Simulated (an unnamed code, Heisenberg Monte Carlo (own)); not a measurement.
## From J_ij to an ordering temperature, by hand: BaMn2P2

Given the computed couplings of BaMn2P2, work out by hand what they imply, and check the program's own numbers.

Method: PBE; plane-wave spin-polarised DFT, collinear, default PAW files, exchange couplings from one run's states, in the unnamed code.

**Measured values to reproduce.**

“BaMn2P2: Highest magnetic ordering temperature 122-pnictide compound” (2024, arxiv:2402.06432) reports for BaMn2P2, ThCr2Si2-type tetragonal, by anisotropic magnetic susceptibility (Sn-flux-grown single crystal): ordering temperature (Neel temperature) 795 ± 15 K.

In doubt: couplings from runs with rigid moments are approximate, which bears on exchange couplings and what follows from them.

## 1. The starting structure

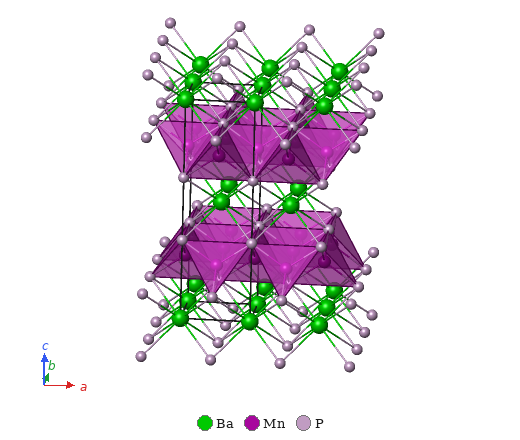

The starting structure, seen slightly off an axis (barium green, manganese purple, phosphorus pink). 2×2×1 cells are drawn. This picture shows the conventional cell, with its axes. Some periodic images of atoms are drawn too.

## 2. Given

Contents of input.yaml:

```yaml
crystal:
  lattice:
    - [-2.0185, 2.0185, 6.5305]
    - [2.0185, -2.0185, 6.5305]
    - [2.0185, 2.0185, -6.5305]
  atoms:
    - { symbol: Ba, position: [0.0, 0.0, 0.0] }
    - { symbol: Mn, position: [0.75, 0.25, 0.5], spin: 3.3 }
    - { symbol: Mn, position: [0.25, 0.75, 0.5], spin: -3.3 }
    - { symbol: P, position: [0.357, 0.357, 0.0] }
    - { symbol: P, position: [0.643, 0.643, 0.0] }
magnetization:
  spin_polarized: true
kpoints:
  mp_grid: { grid: [16, 16, 16] }
  band_path:
    path:
      - [0.0, 0.0, 0.0]
      - [0.0, 0.0, 0.5]
      - [0.25, 0.25, 0.25]
      - [0.0, 0.5, 0.0]
      - [0.0, 0.0, 0.0]
      - [0.5, 0.5, -0.5]
      - [0.2738838672, 0.7261161328, -0.2738838672]
    npoints: 11
hamiltonian:
  xc: pbe
scf:
  occupations: { method: fermi_dirac, width: 0.05 }
  lower_state_search: "off"
output:
  write_bands: true
  eigenstates:
    nscf_kmesh: { grid: [16, 16, 16] }
    top_band: c50
    exchange_couplings: { magnetic: [{ species: Mn }] }
checkpoint:
  read: ground.run
```

On the command line:

```sh
$ dft run input.yaml --threads 4 --pin off --max-ram 8192MiB --backend cpu --events-out ev --progress --plain --runs-dir out
```

Numbers of over 12 decimals in the logs are rounded to 6 here.

What it wrote:

```text
[...]
k-point 0 ↑: bands = [... 21 lower, 8.1665, 10.2244, 10.2244, 10.3688, 10.7602, 10.8509, 11.7636, 12.3563, ... 5 higher]
  k-point 1 ↑: bands = [... 21 lower, 8.2141, 10.0173, 10.0814, 10.3566, 10.8140, 10.9872, 11.7545, 12.4072, ... 5 higher]
  k-point 2 ↑: bands = [... 21 lower, 8.2637, 9.6665, 9.8118, 10.2601, 10.8569, 11.2031, 11.7473, 12.2241, ... 5 higher]
  k-point 348 ↓: bands = [... 21 lower, 8.6157, 9.1342, 10.2827, 10.2827, 10.6461, 10.7024, 11.7668, 12.0577, ... 5 higher]
[key lines of the parts left out:]
SCF converged after 3 iterations
Magnetization: 0.0000 μB (25.0000 up, 25.0000 down)
Free energy (F): -15262.453654 eV
Fermi energy:    10.433665 eV
```

It took 6.5 min on 4 threads of Arm Neoverse V2, shared host; peak memory 3 GiB.

No rotation is typed; constrained moments failed or did not fit here, and the run fell back to rigid ones.

This run about the antiferromagnetic state, at rigid moments, gave the couplings below. The convention is E = −Σ J_ij e_i·e_j over ordered pairs of unit vectors, so every pair counts twice and J > 0 favours parallel moments. The Mn atoms that carry the moments see the same couplings, so one of them stands for all; s is +1 for neighbours whose moment is parallel in this state and −1 for opposed ones.

```csv
distance (Å),neighbours z,s,J (meV)
2.85,4,-1,-58.3
4.04,4,+1,-26.1
5.71,4,+1,3.83
6.38,8,-1,0.884
6.53,2,-1,-4.83
7.13,8,+1,-0.449
7.68,4,-1,0.263
7.68,4,-1,-1.31
8.07,4,+1,1.27
8.56,4,-1,0.433
```

Shells beyond 8.56 Å are left out: from this cut on the running sum stays, over the next shells, within 2.5 % of the sum out to 11.4 Å, so closeness to the program's value is partly built in; the exercise shows the formula.

## 3. Mean-field temperature

Replace the neighbours of one spin by their thermal mean, ⟨e_j⟩ = s_j m ẑ. Since each pair enters the energy twice, the spin feels E = −h e_z with h = 2 J₀ m and J₀ = Σ z s J. A classical unit vector in this field has m = L(h/k_BT), and the Langevin function starts as L(x) ≈ x/3. A solution with m ≠ 0 first appears where 2 J₀/(3 k_BT) = 1.

| distance (Å) | z × s × J | term (meV) | running J₀ (meV) | 2 J₀/3k_B (K) |
| --- | --- | --- | --- | --- |
| 2.85 | 4 × (-1) × (-58.3) | 233 | 233 | 1804 |
| 4.04 | 4 × (+1) × (-26.1) | -104 | 129 | 996 |
| 5.71 | 4 × (+1) × (3.83) | 15.3 | 144 | 1115 |
| 6.38 | 8 × (-1) × (0.884) | -7.07 | 137 | 1060 |
| 6.53 | 2 × (-1) × (-4.83) | 9.66 | 147 | 1135 |
| 7.13 | 8 × (+1) × (-0.449) | -3.59 | 143 | 1107 |
| 7.68 | 4 × (-1) × (0.263) | -1.05 | 142 | 1099 |
| 7.68 | 4 × (-1) × (-1.31) | 5.24 | 147 | 1140 |
| 8.07 | 4 × (+1) × (1.27) | 5.08 | 152 | 1179 |
| 8.56 | 4 × (-1) × (0.433) | -1.73 | 151 | 1166 |

With k_B = 0.08617 meV/K: T = 2 × 150.7 / (3 × 0.08617) = 1166 K. The program, summing all shells, gives 1139 K.

## 4. Energies of other orders

The energy of a collinear order is −Σ z s J a spin, with the signs s of that order. Summed by program over every pair out to 11.4 Å, against the free energies of self-consistent runs at a smearing of 0.05 eV (meV a magnetic atom, above «antiferro +−»; q in fractions of the reciprocal vectors of the smallest cell):

| typed order | from the couplings | self-consistent | largest moment (μB) |
| --- | --- | --- | --- |
| antiferro q=(0,0,1/2) +−+− | 24.1 | 153 | 3.29 |
| antiferro q=(0,1/2,0) +−+− | 162 | 189 | 3.11 |
| ferro ++ | 467 | 359 | 2.19 |

## 5. Outcome

| Property | Result |
| --- | --- |
| J₀ from the table | 151 meV |
| mean-field temperature by hand | 1166 K |
| mean-field temperature of the program | 1139 K |

**Reading.** The table gives J₀ = 151 meV and a mean-field temperature of 1166 K, 2.3 % from the program's value. Summed by distance, the neighbours at 2.85 Å support the order most, with 233 meV. The negative terms, 5 of 10, work against the order and lower J₀ by 118 meV together. The couplings miss the energies of the other orders by up to 84 %; leaving out the last 1 Å of pairs moves the sums by up to 1.23 meV. Fluctuations lower the estimate: 354 K by Tyablikov, 447 K by Monte Carlo (own code), smoothed heat-capacity peak and 503 K by its susceptibility peak, against 1139 K in mean field. Possible causes of the miss against experiment: rigid moments can miss the size of the couplings.

Caveats: The temperatures are classical; quantum spins would order higher, so which level comes nearest to experiment can rest on a cancellation. On simple test lattices, Monte Carlo cells of this size put the heat-capacity peak about 5 % under the transition. This exercise is set only for crystals whose listed pairs give the program's mean-field value within 4 %, so that agreement is no test of the method. Temperatures are for classical spins of fixed length. Couplings at rigid moments can miss size and sign. The cell is a database entry; whether it is the phase that this substance takes at low temperature was not checked, so the results belong to this structure alone. The program's own search for lower states was off in the run that this rests on.

Calculation against experiment:

| quantity | measured | mean field, by hand | Tyablikov | Monte Carlo (own code), smoothed heat-capacity peak | its susceptibility peak |
| --- | --- | --- | --- | --- | --- |
| ordering temperature (K) | 795 | 1166 (+46.6 %) | 354 (-55.5 %) | 447 (-43.8 %) | 503 (-36.8 %) |

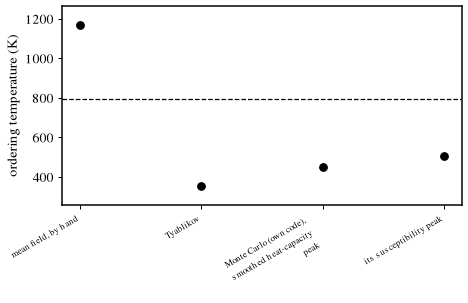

The ordering temperature by level; the dashed line is the measured value.

Measured values from arxiv:2402.06432 (2024).

**Verdict.** For the ordering temperature, of the levels listed nearest comes its susceptibility peak (-36.8 %) and farthest Tyablikov (-55.5 %). No cell relaxation is part of this session.

[Logs and program files are shortened in this print: banners, set-up blocks, solver, clock and traceback lines can be left out without a mark of their own.]

[Logs are printed without paths, hosts, clocks, repeated set-up lines and the standing remarks that a program may print on its own settings, such as how far it seeks lower states.]

[Hosts, paths, dates, database ids (printed as entryN), source tags and the programs' standing remarks are cut or masked in the printed files.]

[Where a cell is said to come from a database of computed structures, the database is the Materials Project.]
